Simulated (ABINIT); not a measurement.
# A GW chain in ABINIT: Ag3SI (R3), part 2 of 3

Wanted: ground state, empty states, screening and self-energy for Ag3SI (R3).

ABINIT 10.8.3; LDA and many-body steps on it, plane waves. Known limits of the many-body steps: not at the basis limit; mesh may overstate the screening; d shell near the gap, gap tends to lie low; no spin-orbit coupling; coarse k mesh.

So far. Step 2 (Ground state): The gap is indirect, with the least direct gap 0.39 eV higher.

### Step 3. Bands along the symmetry lines

Level of this step: DFT, LDA, plane waves, norm-conserving pseudopotentials (ABINIT).

The cheap functional maps the bands first; the places of the edges decide which points the dearer methods must see.

File run.abi:

```
acell 3*1.0 Angstrom
rprim 
  3.441686693909 1.987058739195 2.810125418200
  -3.441686693909 1.987058739195 2.810125418200
  0.000000000000 -3.974117478390 2.810125418200
ntypat 3
znucl 47 16 53
natom 5
typat 1 1 1 2 3
xred 
  0.530000000000 0.889500000000 0.017500000000
  0.017500000000 0.530000000000 0.889500000000
  0.889500000000 0.017500000000 0.530000000000
  0.031900000000 0.031900000000 0.031900000000
  0.500000000000 0.500000000000 0.500000000000
pp_dirpath "pseudos"
pseudos "Ag.upf, S.upf, I.upf"
ecut 39
iscf -2
irdden 1
kptopt 0
nkpt 59
kpt 
  0.00000000 0.00000000 0.00000000
  0.06250000 0.06250000 0.06250000
  0.12500000 0.12500000 0.12500000
  0.18750000 0.18750000 0.18750000
  0.25000000 0.25000000 0.25000000
  0.31250000 0.31250000 0.31250000
  0.37500000 0.37500000 0.37500000
  0.43750000 0.43750000 0.43750000
  0.50000000 0.50000000 0.50000000
  0.50000000 0.50000000 0.50000000
  0.50000000 0.50000000 0.50000000
  0.50000000 0.50000000 0.50000000
  0.50000000 0.50000000 0.50000000
  0.50000000 0.50000000 0.50000000
  0.50000000 0.50000000 0.50000000
  0.50000000 0.50000000 0.50000000
  0.50000000 0.50000000 0.50000000
  0.50000000 -0.50000000 0.50000000
  0.50000000 -0.43750000 0.43750000
  0.50000000 -0.37500000 0.37500000
  0.50000000 -0.31250000 0.31250000
  0.50000000 -0.25000000 0.25000000
  0.50000000 -0.18750000 0.18750000
  0.50000000 -0.12500000 0.12500000
  0.50000000 -0.06250000 0.06250000
  0.50000000 0.00000000 0.00000000
  0.43750000 0.00000000 0.00000000
  0.37500000 0.00000000 0.00000000
  0.31250000 0.00000000 0.00000000
  0.25000000 0.00000000 0.00000000
  0.18750000 0.00000000 0.00000000
  0.12500000 0.00000000 0.00000000
  0.06250000 0.00000000 0.00000000
  0.00000000 0.00000000 0.00000000
  0.06250000 -0.06250000 0.00000000
  0.12500000 -0.12500000 0.00000000
  0.18750000 -0.18750000 0.00000000
  0.25000000 -0.25000000 0.00000000
  0.31250000 -0.31250000 0.00000000
  0.37500000 -0.37500000 0.00000000
  0.43750000 -0.43750000 0.00000000
  0.50000000 -0.50000000 -0.00000000
  0.50000000 0.00000000 0.50000000
  0.50000000 0.00000000 0.50000000
  0.50000000 0.00000000 0.50000000
  0.50000000 0.00000000 0.50000000
  0.50000000 0.00000000 0.50000000
  0.50000000 0.00000000 0.50000000
  0.50000000 0.00000000 0.50000000
  0.50000000 0.00000000 0.50000000
  0.50000000 0.00000000 0.50000000
  0.43750000 0.00000000 0.43750000
  0.37500000 0.00000000 0.37500000
  0.31250000 0.00000000 0.31250000
  0.25000000 0.00000000 0.25000000
  0.18750000 0.00000000 0.18750000
  0.12500000 0.00000000 0.12500000
  0.06250000 0.00000000 0.06250000
  0.00000000 0.00000000 0.00000000
istwfk *1
nband 42
nbdbuf 2
tolwfr 1e-08
nstep 40
prtwf 0
prtvol 0
indata_prefix "in"
outdata_prefix "out"
tmpdata_prefix "tmp"
```

Started as:

```console
OMP_NUM_THREADS=1 mpirun -n 4 abinit run.abi > log
```

Numbers of over 12 decimals in the logs are rounded to 6 here.

The log of the run:

```text
.Version 10.8.3 of ABINIT. v10.8.2 released Aug 2026.

 Symmetries : space group R3 (#146); Bravais hR (rhombohedral)
[... echo of the input left out ...]
== DATASET  1 ==================================================================
-   mpi_nproc: 4, omp_nthreads: 1 (-1 if OMP is not activated)

--- !DatasetInfo
iteration_state: {dtset: 1, }
dimensions: {natom: 5, nkpt: 59, mband: 42, nsppol: 1, nspinor: 1, nspden: 1, mpw: 9104, }
cutoff_energies: {ecut:  39.0, pawecutdg:  -1.0, }
electrons: {nelect:   7.00000000E+01, charge:   0.00000000E+00, occopt:   1.00000000E+00, tsmear:   1.00000000E-02, }

 Real(R)+Recip(G) space primitive vectors, cartesian coordinates (Bohr,Bohr^-1):
 R(1)=  6.5038453  3.7549968  5.3103674  G(1)=  0.0768776  0.0443853  0.0627703
 R(2)= -6.5038453  3.7549968  5.3103674  G(2)= -0.0768776  0.0443853  0.0627703
 R(3)=  0.0000000 -7.5099936  5.3103674  G(3)=  0.0000000 -0.0887706  0.0627703
 Unit cell volume ucvol=  7.7813615E+02 bohr^3
 Angles (23,13,12)=  9.00000000E+01  9.00000000E+01  9.00000000E+01 degrees

 getcut: wavevector=  0.0000  0.0000  0.0000  ngfft=  54  54  54
         ecut(hartree)=     39.000   => boxcut(ratio)=   2.08839

--- Pseudopotential description ------------------------------------------------
- Ag Generated using ONCVPSP code by D. R. Hamann
- 47.00000  19.00000  180309                  znucl, zion, pspdat
12 -1012 2 -1 1484                            pspcod,pspxc,lmax,lloc,mmax
     nproj     2     2     2
  pspatm : epsatm=   27.75151743
         --- l  ekb(1:nproj) -->
             0    9.563916   -0.377404
             1    3.385278   -0.142579
             2   -1.707172   -0.417657
 pspatm: atomic psp has been read  and splines computed

- S Generated using ONCVPSP code by D. R. Hamann
- 16.00000   6.00000  180309                  znucl, zion, pspdat
12 -1012 2 -1 1132                            pspcod,pspxc,lmax,lloc,mmax
     nproj     2     2     2
  pspatm : epsatm=    8.64647033
         --- l  ekb(1:nproj) -->
[...]
pspatm: atomic psp has been read  and splines computed

- I Generated using ONCVPSP code by D. R. Hamann
- 53.00000   7.00000  180309                  znucl, zion, pspdat
12 -1012 2 -1 1182                            pspcod,pspxc,lmax,lloc,mmax
     nproj     2     2     2
  pspatm : epsatm=   17.18700033
         --- l  ekb(1:nproj) -->
[...]
pspatm: atomic psp has been read  and splines computed

--------------------------------------------------------------------------------

================================================================================
 prteigrs : about to open file out_EIG
 Non-SCF case, kpt    1 (  0.00000  0.00000  0.00000), residuals and eigenvalues=
  8.52E-09  5.49E-09  7.86E-09  5.72E-09  4.56E-09  7.47E-09  3.06E-09  8.76E-09
  4.33E-09  4.32E-09  8.08E-09  8.73E-09  1.81E-09  7.48E-09  4.19E-09  6.26E-09
[...]
Non-SCF case, kpt   58 (  0.06250  0.00000  0.06250), residuals and eigenvalues=
[...]
Non-SCF case, kpt   59 (  0.00000  0.00000  0.00000), residuals and eigenvalues=
[...]
1.1372E-01  1.2004E-01  1.8021E-01  1.8525E-01  1.8525E-01  2.1864E-01
  2.7991E-01  2.7991E-01  4.6469E-01  4.7316E-01  4.7316E-01  4.9037E-01

--- !ResultsGS
iteration_state: {dtset: 1, }
comment   : Summary of ground state results
lattice_vectors:
- [  6.5038453,   3.7549968,   5.3103674, ]
- [ -6.5038453,   3.7549968,   5.3103674, ]
- [  0.0000000,  -7.5099936,   5.3103674, ]
lattice_lengths: [   9.19783,    9.19783,    9.19783, ]
lattice_angles: [ 90.000,  90.000,  90.000, ] # degrees, (23, 13, 12)
lattice_volume:   7.7813615E+02
convergence: {deltae:  0.000E+00, res2:  0.000E+00, residm:  9.982E-09, diffor:  0.000E+00, }
etotal    :  -4.89034552E+02
entropy   :   0.00000000E+00
fermie    :   1.99526610E-01
cartesian_stress_tensor: null
pressure_GPa: null
xred      :
- [  5.3000E-01,   8.8950E-01,   1.7500E-02, Ag]
- [  1.7500E-02,   5.3000E-01,   8.8950E-01, Ag]
- [  8.8950E-01,   1.7500E-02,   5.3000E-01, Ag]
- [  3.1900E-02,   3.1900E-02,   3.1900E-02,  S]
- [  5.0000E-01,   5.0000E-01,   5.0000E-01,  I]
cartesian_forces: null
force_length_stats: {min: null, max: null, mean: null, }

 Integrated electronic density in atomic spheres:
 ------------------------------------------------
 Atom  Sphere_radius  Integrated_density
[...]
================================================================================

 ----iterations are completed or convergence reached----

 Mean square residual over all n,k,spin=   58.229E-10; max=  99.820E-10
 reduced coordinates (array xred) for    5 atoms
[...]
0.031900000000      0.031900000000      0.031900000000
       0.500000000000      0.500000000000      0.500000000000

 cartesian coordinates (angstrom) at end:
    1     -1.237286     2.751083     4.038150
    2     -1.763864    -2.447063     4.038150
    3      3.001151    -0.304020     4.038150
    4     -0.000000    -0.000000     0.268929
    5      0.000000     0.000000     4.215188
 length scales=  1.889726125908  1.889726125908  1.889726125908 bohr
              =  1.000000000000  1.000000000000  1.000000000000 angstroms
 prteigrs : about to open file out_EIG
 Eigenvalues (hartree) for nkpt=  59  k points:
 kpt#   1, nband= 42, wtk=  1.00000, kpt=  0.0000  0.0000  0.0000 (reduced coord)
[...]
kpt#   2, nband= 42, wtk=  1.00000, kpt=  0.0625  0.0625  0.0625 (reduced coord)
[...]
kpt#   3, nband= 42, wtk=  1.00000, kpt=  0.1250  0.1250  0.1250 (reduced coord)
[...]
kpt#  58, nband= 42, wtk=  1.00000, kpt=  0.0625  0.0000  0.0625 (reduced coord)
[...]
0.47682    0.48503
 kpt#  59, nband= 42, wtk=  1.00000, kpt=  0.0000  0.0000  0.0000 (reduced coord)
[...]
0.08247    0.08856    0.09768    0.09768    0.10143    0.11372    0.11372    0.12004
   0.18021    0.18525    0.18525    0.21864    0.27991    0.27991    0.46469    0.47316
   0.47316    0.49037

== END DATASET(S) ==============================================================
================================================================================

 -outvars: echo values of variables after computation  --------
            nband          42
             nkpt          59
          spgroup         146
 [... the other variables as echoed above ...]

 Calculation completed.
```

Wall time 2.4 min (4 MPI ranks of Arm Neoverse V1, shared host); peak memory 0.64 GiB.

This step gave:

```
gap                        : 0.4827 eV
k of the valence top       : 0.375, -0.375, 0
k of the conduction bottom : 0, 0, 0
least direct gap           : 0.9086 eV
```

The gap is 0.483 eV, −0.037 eV from the run before at this level.

The electronic bands at the labelled points (eV, zero at the top of the highest filled band):

```csv
point,band 32,band 33,band 34,band 35,band 36,band 37,band 38,band 39
Γ,-2.20,-0.56,-0.43,-0.43,0.48,2.15,2.15,7.18
T,-2.54,-1.34,-1.27,-1.27,4.13,4.64,4.64,6.45
jump to H2,-2.54,-1.34,-1.27,-1.27,4.13,4.64,4.64,6.45
jump to H0,-2.54,-1.34,-1.27,-1.27,4.13,4.64,4.64,6.45
L,-1.42,-1.27,-0.93,-0.54,2.99,3.42,3.70,4.31
Γ,-2.20,-0.56,-0.43,-0.43,0.48,2.15,2.15,7.18
S0,-1.04,-0.68,-0.34,-0.04,1.70,2.12,4.64,4.88
jump to S2,-1.04,-0.68,-0.34,-0.04,1.70,2.12,4.64,4.88
jump to F,-1.04,-0.68,-0.34,-0.04,1.70,2.12,4.64,4.88
Γ,-2.20,-0.56,-0.43,-0.43,0.48,2.15,2.15,7.18
```

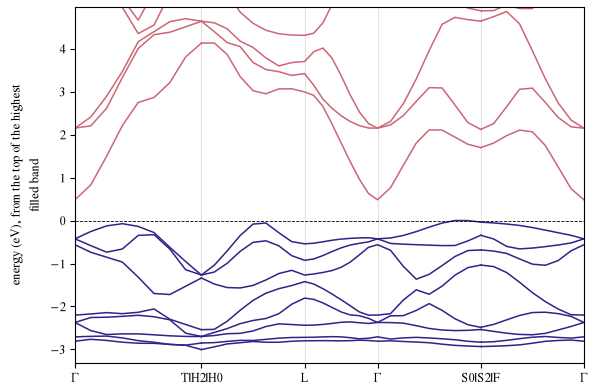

Electronic bands along the path; lines of filled and empty bands in two colours.

### Step 4. Empty states on the mesh, 2×2×2 mesh, 191 bands

The sums over transitions need many empty states on a uniform mesh; this step solves for them.

File run.abi:

```
acell 3*1.0 Angstrom
rprim 
  3.441686693909 1.987058739195 2.810125418200
  -3.441686693909 1.987058739195 2.810125418200
  0.000000000000 -3.974117478390 2.810125418200
ntypat 3
znucl 47 16 53
natom 5
typat 1 1 1 2 3
xred 
  0.530000000000 0.889500000000 0.017500000000
  0.017500000000 0.530000000000 0.889500000000
  0.889500000000 0.017500000000 0.530000000000
  0.031900000000 0.031900000000 0.031900000000
  0.500000000000 0.500000000000 0.500000000000
pp_dirpath "pseudos"
pseudos "Ag.upf, S.upf, I.upf"
ecut 39
ngkpt 2 2 2
nshiftk 1
shiftk 0 0 0
kptopt 1
chksymbreak 0
iscf -2
irdden 1
istwfk *1
nband 191
nbdbuf 16
tolwfr 1e-09
nstep 60
prtvol 0
indata_prefix "in"
outdata_prefix "out"
tmpdata_prefix "tmp"
```

The log of the run:

```text
.Version 10.8.3 of ABINIT. v10.8.2 released Aug 2026.

 Symmetries : space group R3 (#146); Bravais hR (rhombohedral)
[... echo of the input left out ...]
== DATASET  1 ==================================================================
-   mpi_nproc: 4, omp_nthreads: 1 (-1 if OMP is not activated)

--- !DatasetInfo
iteration_state: {dtset: 1, }
dimensions: {natom: 5, nkpt: 4, mband: 191, nsppol: 1, nspinor: 1, nspden: 1, mpw: 9104, }
cutoff_energies: {ecut:  39.0, pawecutdg:  -1.0, }
electrons: {nelect:   7.00000000E+01, charge:   0.00000000E+00, occopt:   1.00000000E+00, tsmear:   1.00000000E-02, }

 Real(R)+Recip(G) space primitive vectors, cartesian coordinates (Bohr,Bohr^-1):
 R(1)=  6.5038453  3.7549968  5.3103674  G(1)=  0.0768776  0.0443853  0.0627703
 R(2)= -6.5038453  3.7549968  5.3103674  G(2)= -0.0768776  0.0443853  0.0627703
 R(3)=  0.0000000 -7.5099936  5.3103674  G(3)=  0.0000000 -0.0887706  0.0627703
 Unit cell volume ucvol=  7.7813615E+02 bohr^3
 Angles (23,13,12)=  9.00000000E+01  9.00000000E+01  9.00000000E+01 degrees

 getcut: wavevector=  0.0000  0.0000  0.0000  ngfft=  54  54  54
         ecut(hartree)=     39.000   => boxcut(ratio)=   2.08839

--- Pseudopotential description ------------------------------------------------
- Ag Generated using ONCVPSP code by D. R. Hamann
- 47.00000  19.00000  180309                  znucl, zion, pspdat
12 -1012 2 -1 1484                            pspcod,pspxc,lmax,lloc,mmax
     nproj     2     2     2
  pspatm : epsatm=   27.75151743
         --- l  ekb(1:nproj) -->
             0    9.563916   -0.377404
             1    3.385278   -0.142579
             2   -1.707172   -0.417657
 pspatm: atomic psp has been read  and splines computed

- S Generated using ONCVPSP code by D. R. Hamann
- 16.00000   6.00000  180309                  znucl, zion, pspdat
12 -1012 2 -1 1132                            pspcod,pspxc,lmax,lloc,mmax
     nproj     2     2     2
  pspatm : epsatm=    8.64647033
         --- l  ekb(1:nproj) -->
[...]
pspatm: atomic psp has been read  and splines computed

- I Generated using ONCVPSP code by D. R. Hamann
- 53.00000   7.00000  180309                  znucl, zion, pspdat
12 -1012 2 -1 1182                            pspcod,pspxc,lmax,lloc,mmax
     nproj     2     2     2
  pspatm : epsatm=   17.18700033
         --- l  ekb(1:nproj) -->
[...]
pspatm: atomic psp has been read  and splines computed

--------------------------------------------------------------------------------

================================================================================
 prteigrs : about to open file out_EIG
 Non-SCF case, kpt    1 (  0.00000  0.00000  0.00000), residuals and eigenvalues=
  2.52E-10  4.30E-10  7.21E-10  6.08E-10  2.06E-10  4.72E-10  5.25E-10  5.35E-10
  5.95E-10  5.00E-10  4.49E-10  4.89E-10  8.14E-10  3.43E-10  2.73E-10  9.41E-10
  9.91E-10  8.36E-10  1.74E-10  8.06E-10  4.01E-10  7.09E-10  5.46E-10  2.95E-10
[...]
8.02E-06  1.02E-06  1.45E-06  3.80E-05  1.22E-04  7.95E-05  1.25E-03
 -3.1300E+00 -3.1298E+00 -3.1298E+00 -1.7928E+00 -1.7924E+00 -1.7924E+00
 -1.7910E+00 -1.7910E+00 -1.7908E+00 -1.7906E+00 -1.7906E+00 -1.7904E+00
 -2.7865E-01 -2.5106E-01  3.3430E-02  3.3430E-02  3.5118E-02  5.1818E-02
[...]
2.3780E+00  2.4009E+00  2.4069E+00  2.4069E+00  2.4160E+00  2.4160E+00
  2.4381E+00  2.4381E+00  2.4549E+00  2.4672E+00  2.4672E+00  2.4682E+00
  2.4746E+00  2.4747E+00  2.5028E+00  2.5036E+00  2.5088E+00
 prteigrs : prtvol=0 or 1, do not print more k-points.

--- !ResultsGS
iteration_state: {dtset: 1, }
comment   : Summary of ground state results
lattice_vectors:
- [  6.5038453,   3.7549968,   5.3103674, ]
- [ -6.5038453,   3.7549968,   5.3103674, ]
- [  0.0000000,  -7.5099936,   5.3103674, ]
lattice_lengths: [   9.19783,    9.19783,    9.19783, ]
lattice_angles: [ 90.000,  90.000,  90.000, ] # degrees, (23, 13, 12)
lattice_volume:   7.7813615E+02
convergence: {deltae:  0.000E+00, res2:  0.000E+00, residm:  9.950E-10, diffor:  0.000E+00, }
etotal    :  -4.89034552E+02
entropy   :   0.00000000E+00
fermie    :   1.99526610E-01
cartesian_stress_tensor: null
pressure_GPa: null
xred      :
- [  5.3000E-01,   8.8950E-01,   1.7500E-02, Ag]
- [  1.7500E-02,   5.3000E-01,   8.8950E-01, Ag]
- [  8.8950E-01,   1.7500E-02,   5.3000E-01, Ag]
- [  3.1900E-02,   3.1900E-02,   3.1900E-02,  S]
- [  5.0000E-01,   5.0000E-01,   5.0000E-01,  I]
cartesian_forces: null
force_length_stats: {min: null, max: null, mean: null, }

 Integrated electronic density in atomic spheres:
 ------------------------------------------------
 Atom  Sphere_radius  Integrated_density
[...]
================================================================================

 ----iterations are completed or convergence reached----

 Mean square residual over all n,k,spin=   48.862E-11; max=  99.495E-11
 reduced coordinates (array xred) for    5 atoms
[...]
0.031900000000      0.031900000000      0.031900000000
       0.500000000000      0.500000000000      0.500000000000

 cartesian coordinates (angstrom) at end:
    1     -1.237286     2.751083     4.038150
    2     -1.763864    -2.447063     4.038150
    3      3.001151    -0.304020     4.038150
    4     -0.000000    -0.000000     0.268929
    5      0.000000     0.000000     4.215188
 length scales=  1.889726125908  1.889726125908  1.889726125908 bohr
              =  1.000000000000  1.000000000000  1.000000000000 angstroms
 prteigrs : about to open file out_EIG
 Eigenvalues (hartree) for nkpt=   4  k points:
 kpt#   1, nband=191, wtk=  0.12500, kpt=  0.0000  0.0000  0.0000 (reduced coord)
[...]
2.31857    2.32018    2.32018    2.33988    2.33988    2.35451    2.37802    2.40094
   2.40686    2.40686    2.41602    2.41602    2.43812    2.43812    2.45493    2.46720
   2.46721    2.46819    2.47461    2.47467    2.50283    2.50359    2.50883
 prteigrs : prtvol=0 or 1, do not print more k-points.

== END DATASET(S) ==============================================================
================================================================================

 -outvars: echo values of variables after computation  --------
            nband         191
             nkpt           4
          spgroup         146
 [... the other variables as echoed above ...]

 Calculation completed.
```

Elapsed: 78 s, on 4 MPI ranks; peak memory 0.49 GiB.

This step gave:

| Property | Result |
| --- | --- |
| gap | 0.5200 eV |
| k of the valence top | 0.5, 0.5, 0 |
| k of the conduction bottom | 0, 0, 0 |
| least direct gap | 0.9086 eV |
| k points computed | 4 |
| lowest point of the top converged band, above the valence top | 58.7869 eV |

On this mesh the gap is 0.520 eV.

### Step 5. Screening, 2×2×2 mesh, 175 bands, screening to 130.6 eV

The RPA dielectric matrix is built and inverted for each q.

This step: RPA screening on LDA, plane waves, norm-conserving pseudopotentials.

run.abi: that of step 4 with these lines changed.

```diff
@@ -23,10 +23,11 @@
 chksymbreak 0
-iscf -2
-irdden 1
 istwfk *1
-nband 191
-nbdbuf 16
-tolwfr 1e-09
-nstep 60
-prtvol 0
+occopt 1
+irdwfk 1
+optdriver 3
+nband 175
+ecuteps 4.8
+inclvkb 2
+awtr 1
+symchi 1
 indata_prefix "in"
```

The log of the run:

```text
.Version 10.8.3 of ABINIT. v10.8.2 released Aug 2026.

 Symmetries : space group R3 (#146); Bravais hR (rhombohedral)
[... echo of the input left out ...]
== DATASET  1 ==================================================================
-   mpi_nproc: 4, omp_nthreads: 1 (-1 if OMP is not activated)

--- !DatasetInfo
iteration_state: {dtset: 1, }
dimensions: {natom: 5, nkpt: 4, mband: 175, nsppol: 1, nspinor: 1, nspden: 1, mpw: 9104, }
cutoff_energies: {ecut:  39.0, pawecutdg:  -1.0, }
electrons: {nelect:   7.00000000E+01, charge:   0.00000000E+00, occopt:   1.00000000E+00, tsmear:   1.00000000E-02, }

 SCREENING: Calculation of the susceptibility and dielectric matrices

 Based on a program developped by R.W. Godby, V. Olevano, G. Onida, and L. Reining.
 Incorporated in ABINIT by V. Olevano, G.-M. Rignanese, and M. Torrent.
.Using double precision arithmetic ; gwpc =  8

[... cell and pseudopotentials left out ...]
--------------------------------------------------------------------------------

 ==== K-mesh for the wavefunctions ====
 Number of points in the irreducible wedge :     4
[... list of points left out ...]
 Together with  3 symmetry operations and time-reversal symmetry
 yields     8 points in the full Brillouin Zone.

 ==== Q-mesh for the screening function ====
 Number of points in the irreducible wedge :     4
[... list of points left out ...]
 Together with  3 symmetry operations and time-reversal symmetry
 yields     8 points in the full Brillouin Zone.

 setmesh: FFT mesh size selected  =    36x   36x   36
          total number of points  =        46656

 vcoul_init : cutoff-mode = AUXILIARY_FUNCTION
 q-points for optical limit:   1
     1)      0.000010    0.000020    0.000030

- screening: taking advantage of time-reversal symmetry
- Maximum band index for partially occupied states nbvw = 35
- Remaining bands to be divided among processors   nbcw = 140
- Number of bands treated by each node ~35

 Number of electrons calculated from density =   70.0000; Expected =   70.0000
 average of density, n =  0.089959
 r_s =    1.3845
 omega_plasma =   28.9319 [eV]

 calculating chi0 at frequencies [eV] :
  1    0.000000E+00    0.000000E+00
  2    0.000000E+00    2.893189E+01

--------------------------------------------------------------------------------
  q-point number  1        q = ( 0.000000, 0.000000, 0.000000) [r.l.u.]
--------------------------------------------------------------------------------
[... chi0 elements left out ...]
 For q-point:  0.000010 0.000020 0.000030
  dielectric constant =  27.3301
  dielectric constant without local fields =  29.5805

  Average fulfillment of the sum rule on Im[epsilon] for q-point    1 :     55.80  [%]
[... wings left out ...]
  q-point number  2        q = ( 0.500000, 0.000000, 0.000000) [r.l.u.]
--------------------------------------------------------------------------------
[... chi0 elements left out ...]
  Average fulfillment of the sum rule on Im[epsilon] for q-point    2 :     62.48  [%]

 [... 2 further q-points ...]
```

Elapsed: 60 s, on 4 MPI ranks; peak memory 1.4 GiB; 4 min of CPU time.

This step gave:

| Item | Value |
| --- | --- |
| ε∞ with local fields, on this mesh, along the program's q direction | 27.33 |
| the same without local fields | 29.58 |
| plasma frequency | 28.93 eV |
| plane waves in the screening matrix | 389 |

Local fields lower ε∞ by 8 %. On a Γ-centred mesh this coarse the value itself is usually too large, while a short band sum pulls it down.

(Continued in part 3 of 3.)

[Paths, hosts, dates, memory and timing lines, banners, echoed tables and standing remarks are left out of the program output.]

[Logs are printed without paths, hosts, clocks, repeated set-up lines and the standing remarks that a program may print on its own settings, such as how far it seeks lower states.]

[Runs of the session that timed out or met a known fault of the program may be left out.]

[Hosts, paths, dates, database ids (printed as entryN), source tags and the programs' standing remarks are cut or masked in the printed files.]

[G0W0 gaps are taken among the corrected bands and points alone; a level outside them can change the order at an edge.]

[Where the unnamed code stands beside ABINIT at settings called matched, ABINIT's density can come from a denser mesh and the files from another edition; pairs whose starting gaps differed by over 0.03 eV were left out, so agreement reads better than it is.]
